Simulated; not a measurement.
**Sensitivity of the G0W0 gap of LiBH4 (Ama2)**

Aim: change settings of a G0W0 run on LiBH4 (Ama2) and see what moves.

Program: an electronic-structure code. Level of theory: G0W0 on PBE, plane waves, PAW. Results are calculated unless marked as measured.

## (1) Set-up

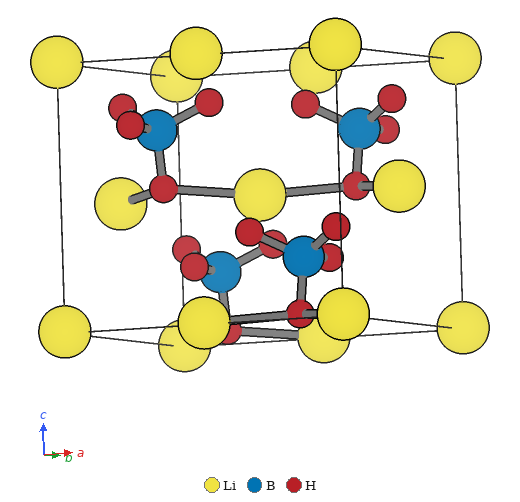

Start, viewed slightly off an axis; lithium yellow, boron blue, hydrogen red. This picture shows the conventional cell, with its axes. Bonds to atoms that aren't drawn are left out. Some periodic images of atoms are drawn too.

The cell and positions are those that the Materials Project relaxed with its own functionals (PBE, PBE+U or r2SCAN), kept fixed. The default PAW set here is soft_2. Its files were made with PBE.

## (2) The base run: 2×4×4 mesh, 194 empty bands, screening to 90 eV

G0W0 replaces the xc potential by the self-energy, built once from these orbitals. Only a window of levels is corrected, while the sums run over the empty bands that the input names.

The input, input.yaml:

```yaml
crystal:
  lattice:
    - [6.395167, 0.0, 0.0]
    - [0.0, 2.815843, 2.789496]
    - [0.0, -2.815843, 2.789496]
  atoms:
    - { symbol: Li, position: [0.5, 0.005481, 0.005481] }
    - { symbol: Li, position: [0.0, 0.005481, 0.005481] }
    - { symbol: B, position: [0.75, 0.514749, 0.981264] }
    - { symbol: B, position: [0.25, 0.981264, 0.514749] }
    - { symbol: H, position: [0.594836, 0.52733, 0.163225] }
    - { symbol: H, position: [0.405164, 0.163225, 0.52733] }
    - { symbol: H, position: [0.905164, 0.52733, 0.163225] }
    - { symbol: H, position: [0.094836, 0.163225, 0.52733] }
    - { symbol: H, position: [0.75, 0.738911, 0.773245] }
    - { symbol: H, position: [0.25, 0.773245, 0.738911] }
    - { symbol: H, position: [0.75, 0.256414, 0.810946] }
    - { symbol: H, position: [0.25, 0.810946, 0.256414] }
kpoints:
  mp_grid: { grid: [2, 4, 4] }
hamiltonian:
  xc: pbe
scf:
  occupations: { method: fixed }
gw:
  n_empty_bands: 194
  ecut_chi: 90
  qp_bands: [v4, c4]
  qp_kpoints: band_edges
  screening: { model: contour_deformation }
```

Run with:

```bash
$ dft run input.yaml --threads 3 --pin off --max-ram 64512MiB --backend cuda --events-out ev --progress --plain --runs-dir out --devices 1 --max-vram 24GiB  # rebuilt from the run's record
```

Numbers of over 12 decimals in the logs are rounded to 6 here.

Output:

```text
GPUs: using 1 of 1 available (devices: 1).
Engine: dft, x86_64-unknown-linux-gnu
Pseudopotentials: kind: paw
Pseudopotential: Li, paw, valence charge 3, recommended cutoff 420 eV (normal), Li.paw
Pseudopotential: B, paw, valence charge 3, recommended cutoff 420 eV (normal), B.paw
Pseudopotential: H, paw, valence charge 1, recommended cutoff 420 eV (normal), H.paw
Functional definition: PBE
  parameter kappa = 0.804
  parameter beta = 0.066725
  exchange = pbe_x(kappa = kappa, mu = beta*pi^2/3)
  correlation = pbe_c(beta = beta)
device memory: the entry about to start is reckoned to put 0.7 GiB on a device that reports 62.4 GiB free (of which the cap on the GPU budget leaves the run 24.0 GiB)
GPU FFT provider: cuFFT
GPU libraries: cuBLAS 13.8.2, cuFFT 12.4.0, cuSOLVER 12.3.4
Crystal: 12 atoms, lattice volume = 100.465 Å³
Basis set: ecut = 420 eV, 1981 PW (Γ)
Bands: 22, of which v1, the nominal top of the filled ones, is band 10 counted from 1 (9 counted from 0)
Symmetry: 4 space group operations
Space group: Ama2 (ITA 40), of the structure as read, at distance tolerance 4.6e-5 Å
k-points: 14 of 32 (time reversal used)
Non-local potential: Li, projectors of the file, l = 0: 3, l = 1: 2, l = 2: 1
Non-local potential: B, projectors of the file, l = 0: 2, l = 1: 2, l = 2: 1
Non-local potential: H, projectors of the file, l = 0: 2, l = 1: 1
PAW form: soft (Blöchl's): semilocal exchange-correlation on the pseudo side does not see the compensation charge
PAW one-centre angular grid: Li, 110 points (default); XC on 64 Gauss nodes
PAW one-centre angular grid: B, 110 points (default); XC on 64 Gauss nodes
PAW one-centre angular grid: H, 110 points (default); XC on 64 Gauss nodes
Initial density: superposition of atomic densities (neutral atoms: chi_scale 0, normalization atom), corrected by the library's trained network
Initial wavefunctions: pseudopotential atomic-orbital guess
GPU buffer pool allocated for 32805 grid points (all kernels)
GPU transforms: local potential and band sums: pruned to the plane-wave sphere, on 45×27×27
Functional: x = pbe(κ = 0.804, μ = 0.219515), c = pbe(β = 0.066725)
SCF iter   1: F=—  HF=-851.973997 eV  |F-HF|=—  |Δ(HF+E_count)|=         —  Δρ=1.08e-3  dr2=7.92e-4  ethr=1.77e-3  ⟨swp⟩=4.6  Hψ=1343  notcnv=0  defer=129
preconditioner: auto → none  [insulator: Δε(μ)=5.425 eV  Ē_g=12.750 eV  n_scr=16 (ndim 8)  ℏωp=14.8 eV  f_vac=0.017  ε∞_Penn≈2.4]
SCF iter   2: F=—  HF=-851.974473 eV  |F-HF|=—  |Δ(HF+E_count)|=   4.76e-4  Δρ=4.89e-4  dr2=1.44e-4  ethr=3.96e-6  ⟨swp⟩=3.0  Hψ=588  notcnv=0  defer=140
SCF iter   3: F=—  HF=-851.974729 eV  |F-HF|=—  |Δ(HF+E_count)|=   2.56e-4  Δρ=1.27e-4  dr2=1.54e-5  ethr=7.20e-7  ⟨swp⟩=2.0  Hψ=392  notcnv=0  defer=140
[...]
--- Per-component energies (eV) ---
  E_band       = -255.042980
  E_kinetic    = 254.976171
  E_local      = -568.654131  (includes V_loc(G=0)·N_el)
  E_nonlocal   = -30.750375
  E_hartree    = 162.384006
  E_xc         = -159.406924
  E_vxc        = -198.724404  (∫ρ·V_xc dr)
  E_paw        = -203.947533  (= ΣΔE_a)
  E_vpaw       = -36.647926  (= ΣTr[D̂ρ^β])
  E_aug_tail   = -0.010420  (compensation charges beyond the density's cutoff)
  E_ewald      = -306.565537
  E_smearing   = -0.000000  (= −TS)
  E_closure    = -0.000000  (closes the sum)
  Σ components = -851.974743   (vs F -851.974743, Δ=0.00e0)
--- Band table (eV; the first three rows and the last of 14) ---
  k-point 0: bands = [... 6 lower, -2.9118, -2.3305, -2.2564, -2.1805, 4.2108, 5.2121, 6.4673, 6.6497, ... 8 higher]
  k-point 1: bands = [... 6 lower, -3.1987, -2.5932, -2.5786, -2.1011, 4.8290, 5.9316, 6.3737, 7.0679, ... 8 higher]
  k-point 2: bands = [... 6 lower, -3.6539, -3.0313, -2.3852, -2.1128, 5.6223, 6.2153, 6.3263, 6.4707, ... 8 higher]
  k-point 13: bands = [... 6 lower, -3.5633, -3.5633, -3.0311, -3.0311, 4.1153, 4.1153, 6.6772, 6.6772, ... 8 higher]
--- G₀W₀: contour deformation, 5 samples at zero and on the imaginary axis and 1 off it, 32 q-points, 194 empty bands' worth ---
  eigenvalues of the whole cell's RPA ε∞ on this k-mesh (on a slab, of 1 + 4πα/V) = 2.4097, 2.4149, 2.4174; static W/v taken at q = 0 is 0.414236
  gw.qp_kpoints: band_edges: 11 of 14 stored k-points solved, in 1 pass; an edge of the gap read off the rows below is read off those points alone
    valence top: of the k-points left out ik 4 came nearest to being solved in a further pass, in band 10 (counted from 1, as in the quasiparticle table): it holds the edge there only if its correction is more favourable than any solved in that band by at least 0.507 eV; those differ by 0.139 eV
    conduction bottom: of the k-points left out ik 4 came nearest to being solved in a further pass, in band 11 (counted from 1, as in the quasiparticle table): it holds the edge there only if its correction is more favourable than any solved in that band by at least 0.795 eV; those differ by 0.245 eV
    ik  band        ε_KS         Σx   Σc(E_QP)       V_xc       Z   E_QP_lin       E_QP  E_QP is
     0     7     -2.9118   -16.9894     2.5733   -12.5489  0.7985    -4.8205    -4.7790  root
     0     8     -2.3305   -17.1758     2.3643   -13.0101  0.8041    -4.1666    -4.1319  root
     0     9     -2.2564   -17.1484     2.3360   -13.0458  0.8049    -4.0556    -4.0230  root
     0    10     -2.1805   -17.0884     2.3143   -13.0147  0.8052    -3.9721    -3.9399  root
     0    11      4.2108    -3.8435    -3.2351    -7.9814  0.8481     5.1197     5.1135  root
     0    12      5.2121    -4.8624    -3.4848    -9.3235  0.8377     6.1966     6.1884  root
     0    13      6.4673    -3.8837    -3.5039    -8.4711  0.8434     7.5610     7.5508  root
     0    14      6.6497    -3.5191    -3.6034    -8.3622  0.8426     7.9033     7.8894  root
[...]
13    11      4.1153    -3.7332    -3.1040    -7.6560  0.8491     4.9392     4.9341  root
    13    12      4.1153    -3.7332    -3.1040    -7.6560  0.8491     4.9392     4.9341  root
    13    13      6.6772    -3.6199    -3.4668    -8.0945  0.8413     7.6942     7.6850  root
    13    14      6.6772    -3.6199    -3.4668    -8.0945  0.8413     7.6942     7.6850  root
[key lines of the parts left out:]
SCF converged after 6 iterations
Free energy (F): -851.974743 eV
Fermi energy:    -2.101070 eV
```

Elapsed: 12 s, on 1 × NVIDIA H100 80GB HBM3 (shared by 3 runs) with 3 threads of AMD EPYC 7R13 (Zen 3), shared host; peak memory 1.2 GiB; 17 s of CPU time.

Numbers from this step:

| Property | Result |
| --- | --- |
| bands summed | 204 |
| RPA ε∞ on this mesh (eigenvalues) | 2.410, 2.415, 2.417 |
| plane waves in the screening matrix | 189 |
| q-points in the mesh | 32 |
| G0W0 gap on the mesh | 7.911 eV |
| k of the valence top | 0, 0, 0.25 |
| k of the conduction bottom | 0, -0.5, -0.5 |
| starting gap on the mesh | 5.416 eV |
| Z at the valence top | 0.8049 |
| Z at the conduction bottom | 0.8540 |
| least direct G0W0 gap on the computed points | 8.824 eV |

The gap on the mesh goes from 5.42 eV to 7.91 eV, a correction of +2.49 eV. Between the two edge states, bare exchange in place of the xc potential would open the gap by 7.85 eV, and correlation takes back 5.36 eV.

## (3) Variant: coarser q mesh

input.yaml: that of step 2 with these lines changed.

```diff
@@ -25,4 +25,4 @@
 gw:
-  n_empty_bands: 194
-  ecut_chi: 90
+  n_empty_bands: 228
+  ecut_chi: 100
   qp_bands: [v4, c4]
@@ -30 +30,2 @@
   screening: { model: contour_deformation }
+  q_mesh: [1, 2, 2]
```

Output:

```text
GPUs: using 1 of 1 available (devices: 1).
[...]
GPU FFT provider: cuFFT
GPU libraries: cuBLAS 13.8.2, cuFFT 12.4.0, cuSOLVER 12.3.4
Crystal: 12 atoms, lattice volume = 100.465 Å³
Basis set: ecut = 420 eV, 1981 PW (Γ)
Bands: 22, of which v1, the nominal top of the filled ones, is band 10 counted from 1 (9 counted from 0)
[... 1 set-up line as in the run before ...]
[...]
k-points: 14 of 32 (time reversal used)
[...]
GPU buffer pool allocated for 32805 grid points (all kernels)
[...]
SCF iter   1: F=—  HF=-851.973997 eV  |F-HF|=—  |Δ(HF+E_count)|=         —  Δρ=1.08e-3  dr2=7.92e-4  ethr=1.77e-3  ⟨swp⟩=4.6  Hψ=1343  notcnv=0  defer=129
[...]
SCF iter   6: F=-851.974743 eV  HF=-851.974743 eV  |F-HF|=1.07e-9  |Δ(HF+E_count)|=   4.92e-8  Δρ=7.25e-7  dr2=3.76e-10  ethr=6.06e-11  ⟨swp⟩=6.4  Hψ=1622  notcnv=0
SCF 1 converged in 6 iterations: F = -851.974743 eV  dr2 = 3.76e-10
[...]
NSCF: frozen V_eff on 14 k-points, pencils in batches of 32, up to order 88
[...]
NSCF: frozen V_eff on 14 k-points
G₀W₀ screening: q 1/3
[... further progress lines ...]
[...]
SCF converged after 6 iterations
Free energy (F): -851.974743 eV
[...]
Internal energy: -851.974743 eV  (E = F + TS)
E sigma→0 (E₀):  -851.974743 eV
Fermi energy:    -2.101070 eV
[...]
--- Band table (eV; the first three rows and the last of 14) ---
  k-point 0: bands = [... 6 lower, -2.9118, -2.3305, -2.2564, -2.1805, 4.2108, 5.2121, 6.4673, 6.6497, ... 8 higher]
  k-point 1: bands = [... 6 lower, -3.1987, -2.5932, -2.5786, -2.1011, 4.8290, 5.9316, 6.3737, 7.0679, ... 8 higher]
  k-point 2: bands = [... 6 lower, -3.6539, -3.0313, -2.3852, -2.1128, 5.6223, 6.2153, 6.3263, 6.4707, ... 8 higher]
  k-point 13: bands = [... 6 lower, -3.5633, -3.5633, -3.0311, -3.0311, 4.1153, 4.1153, 6.6772, 6.6772, ... 8 higher]
[...]
0     7     -2.9118   -17.1924     2.6871   -12.5489  0.7943    -4.9165    -4.8683  root
     0     8     -2.3305   -17.3666     2.4800   -13.0101  0.7989    -4.2472    -4.2070  root
     0     9     -2.2564   -17.4756     2.5289   -13.0458  0.7993    -4.1985    -4.1574  root
     0    10     -2.1805   -17.4229     2.5133   -13.0147  0.7995    -4.1164    -4.0755  root
     0    11      4.2108    -3.5834    -3.4754    -7.9814  0.8404     5.1407     5.1333  root
     0    12      5.2121    -4.6836    -3.6741    -9.3235  0.8310     6.1868     6.1779  root
     0    13      6.4673    -3.6686    -3.7136    -8.4711  0.8366     7.5676     7.5562  root
     0    14      6.6497    -3.4180    -3.7556    -8.3622  0.8369     7.8519     7.8382  root
[...]
13    11      4.1153    -3.6019    -3.2670    -7.6560  0.8433     4.9074     4.9023  root
    13    12      4.1153    -3.6019    -3.2670    -7.6560  0.8433     4.9074     4.9023  root
    13    13      6.6772    -3.5118    -3.6220    -8.0945  0.8355     7.6469     7.6379  root
    13    14      6.6772    -3.5118    -3.6220    -8.0945  0.8355     7.6469     7.6379  root
```

Run time: 5.9 s. Hardware: 1 × NVIDIA H100 80GB HBM3 (shared by 3 runs) with 3 threads; peak memory 1.2 GiB.

Against the base:

```
              setting  base    variant
          empty bands   194        228
screening cutoff (eV)    90        100
               q mesh     -  [1, 2, 2]
```

```
                                    quantity  variant   base
                    starting gap on the mesh    5.416  5.416
                        G0W0 gap on the mesh    8.018  7.911
least direct G0W0 gap on the computed points    8.888  8.824
                        Z at the valence top    0.799  0.805
                  Z at the conduction bottom    0.846  0.854
```

## (4) What came out

```yaml
base: 7.91 eV, 12 s
coarser_q_mesh: 8.02 eV, 5.9 s
```

What this shows: Coarser q mesh: the gap moves by +0.11 eV and the time by a factor of 0.50; such settings are too crude to quote. The variant differs from the base in empty bands, screening cutoff and q mesh together, so the change can't be laid to one of them. All runs here use a coarse mesh and modest cutoffs; they test settings and are not final values. The 2×4×4 mesh is coarse for this cell (its supercell is 13 Å along the shortest edge). The RPA ε∞ on it, from the PBE start, is 2.41 and 2.42; such meshes misread the long-range screening, most where the gap is narrow.

[Paths, hosts, dates, memory and timing lines, banners, echoed tables and standing remarks are left out of the program output.]

[Logs are printed without paths, hosts, clocks, repeated set-up lines and the standing remarks that a program may print on its own settings, such as how far it seeks lower states.]

[Runs of the session that timed out or met a known fault of the program may be left out.]

[Cells called generated may have been cut or substituted from an entry of the Crystallography Open Database or the Materials Project.]

[Hosts, paths, dates, database ids (printed as entryN), source tags and the programs' standing remarks are cut or masked in the printed files.]
